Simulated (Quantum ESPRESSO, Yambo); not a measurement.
# TlCl (Pm-3m): Bethe-Salpeter spectra with Yambo, part 3 of 3

Wanted: excitons and ε₂ of TlCl (Pm-3m), with cost.

Quantum ESPRESSO 7.5 and Yambo 5.3.0; PBE and many-body steps on it, plane waves. Known limits of the many-body steps: not at the basis limit; no spin-orbit coupling; coarse k mesh; bindings not settled in the k mesh.

So far. Step 10 (Finite momentum (q 3)): The lowest state lies at 3.954 eV.

The database entry behind the starting cell differs from later determinations by our own check (0.1 to 0.3 % short, probably kX units), so it need not match the best structure at ambient conditions.

## (12) Window without empty bands

Level of this step: Bethe-Salpeter equation on PBE with a scissors shift, plane waves, norm-conserving pseudopotentials (Yambo).

bse10.in

```
optics
bss
bse
em1s
dipoles
rim_cut
RandQpts= 1000000
RandGvec= 1 RL
Chimod= "HARTREE"
BSKmod= "SEX"
BSEmod= "resonant"
BSSmod= "d"
BSENGexx= 30 Ry
BSENGBlk= 6 Ry
% BSEQptR
 1 | 1 |
%
% BSEBands
 13 | 14 |
%
% BEnRange
 0 | 6 | eV
%
% BDmRange
 0.1 | 0.1 | eV
%
BEnSteps= 121
% BLongDir
 1 | 0 | 0 |
%
% BndsRnXs
 1 | 73 |
%
NGsBlkXs= 6 Ry
% LongDrXs
 1 | 1 | 1 |
%
% KfnQP_E
 1.248 | 1.0 | 1.0 |
%
WRbsWF
```

Started as:

```sh
$ OMP_NUM_THREADS=1 mpirun -n 4 yambo -F bse10.in -J bse10,bse3_W -C bse10 > bse10.log
```

Output:

```text
 Yambo, version 5.3.0

 [02] CORE Variables Setup
 =========================

  [... cell, symmetries and grids as in the set-up ...]

  [02.05] Energies & Occupations
  ==============================

  [X] === General ===
  [X] Electronic Temperature                        :  0.000000  0.000000 [eV K]
  [X] Bosonic    Temperature                        :  0.000000  0.000000 [eV K]
  [X] Finite Temperature mode                       : no
  [X] El. density                                   :  0.49682E+24 [cm-3]
  [X] Fermi Level                                   :  6.632925 [eV]

  [X] === Gaps and Widths ===
  [X] Conduction Band Min                           :  2.083927 [eV]
  [X] Valence Band Max                              :  0.000000 [eV]
  [X] Filled Bands                                  :  14
  [X] Empty Bands                                   :   15  141
  [X] Direct Gap                                    :  2.083927 [eV]
  [X] Direct Gap localized at k                     :  3
  [X] Indirect Gap                                  :  2.083927 [eV]
  [X] Indirect Gap between kpts                     :  3  3
  [X] Last valence band width                       :  2.015372 [eV]
  [X] 1st conduction band width                     :  5.716830 [eV]

 [03] Transferred momenta grid and indexing
 ==========================================

 IBZ Q-points                                      :  10
 BZ  Q-points                                      :   64

 K/Q-points units:
 rlu = crystal or reduced units; cc = cartesian coordinates; iku = interal k-units

 Q [ 1]         [rlu]:  0.000000  0.000000  0.000000
 Q [ 2]         [rlu]:  0.000000  0.000000  0.250000
 Q [ 3]         [rlu]:  0.000000  0.000000 -0.500000
[...]
[K+QP] Fermi Level                                :  0.000000 [eV]

  [K+QP] === Gaps and Widths ===
  [K+QP] Conduction Band Min                        :  2.083927 [eV]
  [K+QP] Valence Band Max                           :  0.000000 [eV]
  [K+QP] Filled Bands                               :  14
  [K+QP] Empty Bands                                :   15  141
  [K+QP] Direct Gap                                 :  2.083927 [eV]
  [K+QP] Direct Gap localized at k                  :  3
  [K+QP] Indirect Gap                               :  2.083927 [eV]
  [K+QP] Indirect Gap between kpts                  :  3  3
  [K+QP] Last valence band width                    :  2.015372 [eV]
  [K+QP] 1st conduction band width                  :  5.716830 [eV]

  [coarse-grid] Minimum Bare Gap        [ev]:  2.083927
  [coarse-grid] Minimum Gap Correction  [ev]:  0.000000

  Eqp @ K [ 1]
  -125.2421  -70.3484  -70.3484  -70.3484  -13.7799   -9.9409   -9.9409   -9.6967
  -9.696657 -9.696657 -4.557749 -1.525193 -1.525193 -1.525193  7.800757  7.800757
    7.82218   7.82218   7.82218  12.52327  13.91351  13.91351  13.91351  16.57685
[...]
Eqp @ K [ 2]
[...]
Eqp @ K [ 3]
[...]
Eqp @ K [ 8]
[...]
Eqp @ K [ 9]
[...]
2.54198  12.83935  12.83935  12.83935  16.46292  16.46292  17.01552  17.29853
   17.29853  17.29853  21.83181  21.83181  21.83181  23.14729  23.14729  23.14729

 [06] Dipoles
 ============

  [06.01] Setup: observables and procedures
  =========================================

  [WARNING] [r,Vnl^pseudo] included in position and velocity dipoles.

  [WARNING] In case H contains other non local terms, these are neglected

 [07] Static Dielectric Matrix
 =============================

 [RD./bse3_W//ndb.em1s]----------------------------------------------------------
  Brillouin Zone Q/K grids (IBZ/BZ)                :   10   64   10   64
  RL vectors                                       :   5377 [WF]

[ERROR] STOP signal received while in[08.01.01] Transition pre-analysis @q1
[ERROR] The whole BSE has zero dimension !
```

The run stopped with an error.

The program's words: [ERROR] STOP signal received while in[08.01.01] Transition pre-analysis @q1 [ERROR] The whole BSE has zero dimension !

The fault put into this input: window without empty bands.

## (13) Empty states on the mesh, 6×6×6 mesh, 46 bands

This step: Quantum ESPRESSO 7.5; DFT, PBE, plane waves, norm-conserving pseudopotentials.

pw.in

```
&control
  calculation = 'nscf'
  prefix = 'x'
  outdir = 'o'
  pseudo_dir = 'pseudo'
/
&system
  ibrav = 0
  nat = 2
  ntyp = 2
  ecutwfc = 76.0
  nbnd = 46
  force_symmorphic = .true.
/
&electrons
  conv_thr = 1e-9
  electron_maxstep = 80
  diago_full_acc = .true.
  diago_thr_init = 5e-6
/
ATOMIC_SPECIES
  Tl 204.38 Tl.upf
  Cl 35.45 Cl.upf
CELL_PARAMETERS angstrom
  3.8340000000 0.0000000000 0.0000000000
  0.0000000000 3.8340000000 0.0000000000
  0.0000000000 0.0000000000 3.8340000000
ATOMIC_POSITIONS crystal
  Tl 0.0000000000 0.0000000000 0.0000000000
  Cl 0.5000000000 0.5000000000 0.5000000000
K_POINTS automatic
  6 6 6 0 0 0
```

Started as:

```sh
$ OMP_NUM_THREADS=1 mpirun -n 4 pw.x -nk 4 -in pw.in > pw.out
```

Output:

```text
[banner, memory and clock lines left out]
Program PWSCF v.7.5 starts

     Atomic positions and unit cell read from directory:
     o/x.save/

     Message from routine setup:
     using ibrav=0 with symmetry is DISCOURAGED, use correct ibrav instead

     G-vector sticks info

     bravais-lattice index     =            0
     lattice parameter (alat)  =       7.2452  a.u.
     unit-cell volume          =     380.3233 (a.u.)^3
     number of atoms/cell      =            2
     number of atomic types    =            2
     number of electrons       =        28.00
[...]
k = 0.0000 0.0000 0.1667 (  4248 PWs)   bands (ev):

[...]
38.9337  41.0062  41.0062  41.4198  41.8739  41.8739

          k = 0.0000 0.0000 0.3333 (  4228 PWs)   bands (ev):

[...]
23.8358  24.3550  24.3550  27.4208  27.4398  27.4398  28.0880  28.8916
    29.2970  33.9026  34.2814  34.2814  34.9076  35.2076  35.6755  35.6755
    40.2476  40.6470  40.6470  40.9758  41.8316  42.6458

          k = 0.0000 0.0000-0.5000 (  4220 PWs)   bands (ev):

     [... further k-points ...]

     highest occupied, lowest unoccupied level (ev):     6.6329    8.7169

     XML data file, pseudopotentials, collected wavefunctions
```

The job ended after 6.4 s (4 MPI ranks; peak memory 0.26 GiB).

Numbers from this step:

- gap: 2.084 eV
- k of the valence top: 0, 0, -0.5
- k of the conduction bottom: 0, 0, -0.5
- least direct gap: 2.084 eV
- k points computed: 20
- lowest point of the top converged band, above the valence top: 33.55 eV

On this mesh the gap is 2.084 eV.

## (14) Conversion and set-up

This step: Yambo 5.3.0; conversion and set-up on PBE, plane waves, norm-conserving pseudopotentials.

Started as:

```sh
$ (cd o/x.save; p2y > p2y.log; mv SAVE ../..); yambo > setup.log
```

Output:

```text
 Yambo, version 5.3.0

 [02] CORE Variables Setup
 =========================

  [02.01] Unit cells
  ==================

  Cell kind             :  CUB
  Atoms in the cell     :  Tl  Cl
  number of Tl atoms    :  1
  number of Cl atoms    :  1

  List of atomic masses
  Mass of Tl    :  204.3800
  Mass of Cl    :  35.45000

  List of atomic coordinates    : [cc]
  Tl1       :  0.000000  0.000000  0.000000  order 1
  Cl1       :  3.622605  3.622605  3.622605  order 2

  Alat factors          :  7.245210  7.245210  7.245210 [a.u.]
  Direct lattice volume :  380.3233 [a.u.]
[...]
K/Q-points units:
 rlu = crystal or reduced units; cc = cartesian coordinates; iku = interal k-units

 Q [ 1]         [rlu]:  0.000000  0.000000  0.000000
 Q [ 2]         [rlu]:  0.000000  0.000000  0.166667
 Q [ 3]         [rlu]:  0.000000  0.000000  0.333333
[...]
Q [ 8]         [rlu]:  0.000000  0.333333  0.333333
 Q [ 9]         [rlu]:  0.000000  0.333333 -0.500000
 Q [10]         [rlu]:  0.000000 -0.500000 -0.500000
     [... 8 further rows ...]
 Q [19]         [rlu]:  0.333333 -0.500000 -0.500000
 Q [20]         [rlu]: -0.500000 -0.500000 -0.500000

  [03.01] X indexes
  =================

   [03.01.01] Sigma indexes
   ========================

 [06] Game Over & Game summary
```

## (15) k mesh (6×6×6)

This step: Bethe-Salpeter equation on PBE with a scissors shift, plane waves, norm-conserving pseudopotentials.

bse12.in, as its differences from bse10.in of step 12:

```diff
@@ -13,3 +13,3 @@
 BSENGexx= 30 Ry
-BSENGBlk= 6 Ry
+BSENGBlk= 4 Ry
 % BSEQptR
@@ -18,3 +18,3 @@
 % BSEBands
- 13 | 14 |
+ 12 | 20 |
 %
@@ -31,5 +31,5 @@
 % BndsRnXs
- 1 | 73 |
+ 1 | 46 |
 %
-NGsBlkXs= 6 Ry
+NGsBlkXs= 4 Ry
 % LongDrXs
```

Started as:

```sh
$ OMP_NUM_THREADS=1 mpirun -n 4 yambo -F bse12.in -J bse12 -C bse12 > bse12.log
```

Output:

```text
 Yambo, version 5.3.0

 [02] CORE Variables Setup
 =========================

  [... cell, symmetries and grids as in the set-up ...]

  [02.05] Energies & Occupations
  ==============================

  [X] === General ===
  [X] Electronic Temperature                        :  0.000000  0.000000 [eV K]
  [X] Bosonic    Temperature                        :  0.000000  0.000000 [eV K]
  [X] Finite Temperature mode                       : no
  [X] El. density                                   :  0.49682E+24 [cm-3]
[...]
[08.01.04] Independent Particles properties @q1
   ===============================================

   ==========================================================

   [BSE] Exchange components :  1045
   [BSE] Correlation components :   81  301

    [08.01.05.01] Screened interaction header I/O
    =============================================

    [08.01.05.02] Main kernel loop
    ==============================

    [08.01.05.03] Wave-Function Phases
    ==================================

    [BSE] WF phases found       :  53.29861 [o/o]

   [08.01.06] BSE solver(s) @q1
   ============================

   [08.01.07] Diago Solver @q1
   ===========================

 [11] Game Over & Game summary
```

This step gave:

```yaml
transitions_in_the_window: 3888
direct_gap_of_the_transition_levels: 3.332 eV
lowest_state: 3.023 eV
first_strong_exciton_over_a_fiftieth_of_the_strongest_listed: 3.023 eV
binding_of_the_lowest_state_below_the_direct_gap: 0.3087 eV
coulomb_term_of_one_mesh_cell: 0.3529 eV
```

The binding is 0.87 times the screened Coulomb term of one mesh cell (0.35 eV), so it is not shown settled.

The lowest state lies at 3.023 eV, 0.309 eV under the direct gap.

The window of bands is narrower than in the first exciton run, so this row is not like for like with it.

The program warns that the window of bands cuts a degenerate level, which breaks the symmetry of states and spectrum.

## (16) The runs together

```csv
run,mesh,transitions,broadening (eV),direct gap (eV),lowest state (eV),binding (eV),mesh cell's term (eV),tallest peak (eV),height
excitons,4×4×4,1536,0.1,3.332,2.926,0.406,0.482,5.20,35.2
levels from G0W0,4×4×4,1536,0.1,3.332,2.927,0.405,0.482,5.40,27.9
triplet (no exchange term),4×4×4,1536,0.1,3.332,2.894,0.438,0.482,-,-
beyond Tamm-Dancoff,4×4×4,1536,0.1,3.332,2.922,0.410,0.482,5.15,33.5
finite momentum (q 2),4×4×4,1152,0.1,-,3.923,-,-,5.70,15.8
finite momentum (q 3),4×4×4,1152,0.1,-,3.954,-,-,5.05,5.44
RPA with local fields (no direct term),4×4×4,1536,0.1,3.332,-,-,-,6.60,18.7
k mesh (6×6×6),6×6×6,3888,0.1,3.332,3.023,0.309,0.353,4.75,19.3
```

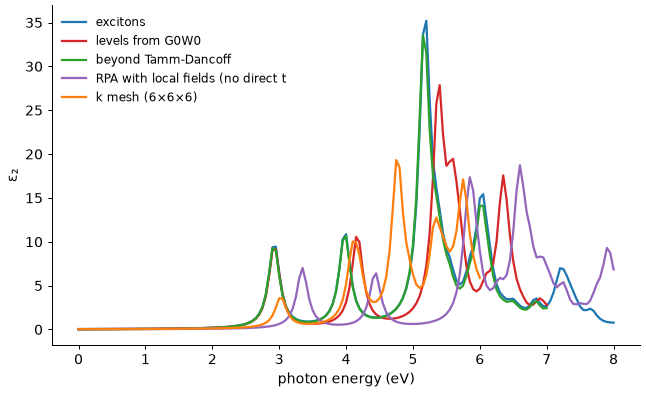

The spectra of the runs.

## (17) Results

```yaml
excitons: lowest state 2.926 eV (not settled in the k mesh)
levels_from_g0w0: lowest state 2.927 eV (not settled in the k mesh)
triplet_no_exchange_term: lowest state 2.894 eV (not settled in the k mesh)
beyond_tamm_dancoff: lowest state 2.922 eV (not settled in the k mesh)
finite_momentum_q_2: lowest state 3.923 eV (not settled in the k mesh)
finite_momentum_q_3: lowest state 3.954 eV (not settled in the k mesh)
rpa_with_local_fields_no_direct_term: tallest peak 6.6 eV
k_mesh_6x6x6: lowest state 3.023 eV (not settled in the k mesh)
```

**Reading.** On the 4×4×4 mesh the lowest exciton lies at 2.926 eV, 0.406 eV below the direct gap; one cell of the mesh carries a screened Coulomb term of 0.48 eV, so this binding is not shown settled. Levels from G0W0, against «excitons (4×4×4)»: the lowest state stays within 0.01 eV (keys changed: KfnQP_E, BEnSteps and BEnRange). Triplet (no exchange term), against «excitons (4×4×4)»: the lowest state moves by −0.031 eV (keys changed: BSENGexx, BEnSteps and BEnRange). Triplets are dark. Beyond Tamm-Dancoff, against «excitons (4×4×4)»: the lowest state stays within 0.01 eV (keys changed: BSEmod, BEnSteps and BEnRange). Finite momentum (q 2), against «excitons (4×4×4)»: the lowest state moves by +0.997 eV (keys changed: BSEBands, BSEQptR, BEnSteps, BEnRange and the band window). Finite momentum (q 3), against «excitons (4×4×4)»: the lowest state moves by +1.029 eV (keys changed: BSEBands, BSEQptR, BEnSteps, BEnRange and the band window). RPA with local fields (no direct term), against «excitons (4×4×4)»: the tallest peak goes from 5.20 eV to 6.60 eV (keys changed: BSKmod, BSSmod and BSHayTrs). k mesh (6×6×6), against «excitons (4×4×4)»: the lowest state moves by +0.098 eV (keys changed: BndsRnXs, NGsBlkXs, BSEBands, BSENGBlk, BEnSteps, BEnRange, the mesh and the band window). A rigid shift treats all transitions alike. In the G0W0 table the openings from the upper filled bands to the empty bands at the same k run from +1.25 to +2.20 eV (median +1.67), where the shift is +1.25 eV, so peaks stand off by such differences. Lines within a few meV of each other can be one level split by numerical noise, or distinct levels. Screening is static and electronic alone, and only transitions inside the band window count. The 4×4×4 mesh is coarse for this cell, which bears on the long-range parts of exchange and screening. Where an edge is built on 6p states of lead, bismuth or thallium, scalar-relativistic gaps usually stand too wide, by a few tenths to over one eV. The many-body steps are scalar-relativistic: spin-orbit coupling is not in them.

[Paths, hosts, dates, memory and timing lines, banners, echoed tables and standing remarks are left out of the program output.]

[Logs are printed without paths, hosts, clocks, repeated set-up lines and the standing remarks that a program may print on its own settings, such as how far it seeks lower states.]

[Runs of the session that timed out or met a known fault of the program may be left out.]

[Hosts, paths, dates, database ids (printed as entryN), source tags and the programs' standing remarks are cut or masked in the printed files.]
